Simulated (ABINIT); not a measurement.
```yaml
crystal:
  lattice:
    - [3.32790, 0.00000, 0.00000]
    - [0.00000, 3.32790, 0.00000]
    - [0.00000, 0.00000, 3.32790]
  atoms:
    - { symbol: Nb, position: [0.00000, 0.00000, 0.00000] }
    - { symbol: Nb, position: [0.50000, 0.50000, 0.50000] }
```

Space group Im-3m; computed pressure about −4 GPa in this cell.

Method: ABINIT Kohn-Sham DFT of a periodic cell, r2SCAN, JTH PAW PBE v2.0 in ABINIT 10.8.3.

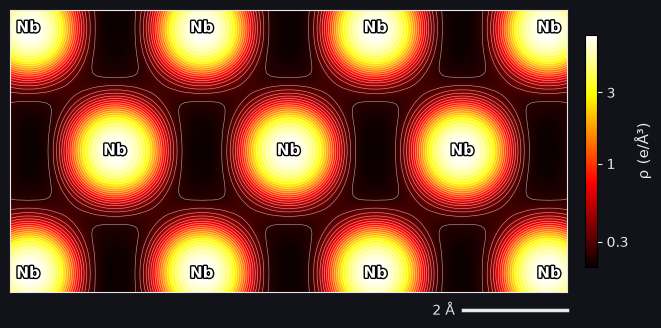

Nb. Valence pseudo-density on the (011) plane of the conventional cell.

In a PAW calculation such maps are meaningful between the atoms, not at the nuclei.

**Interpret the plot.**

- The section cuts through Nb sites.
- Nb–Nb (2.88 Å): ρ is about 0.27 e/Å³ halfway.
- Between the atoms the lowest density in this plane is 0.2 e/Å³.

Cost: the r2SCAN single point behind this needed 36 s (wall time) on one thread of AMD EPYC 9B14 (Zen 4). Launch command: `abinit run.abi > log 2>&1`. The host was shared, so the time is rough.
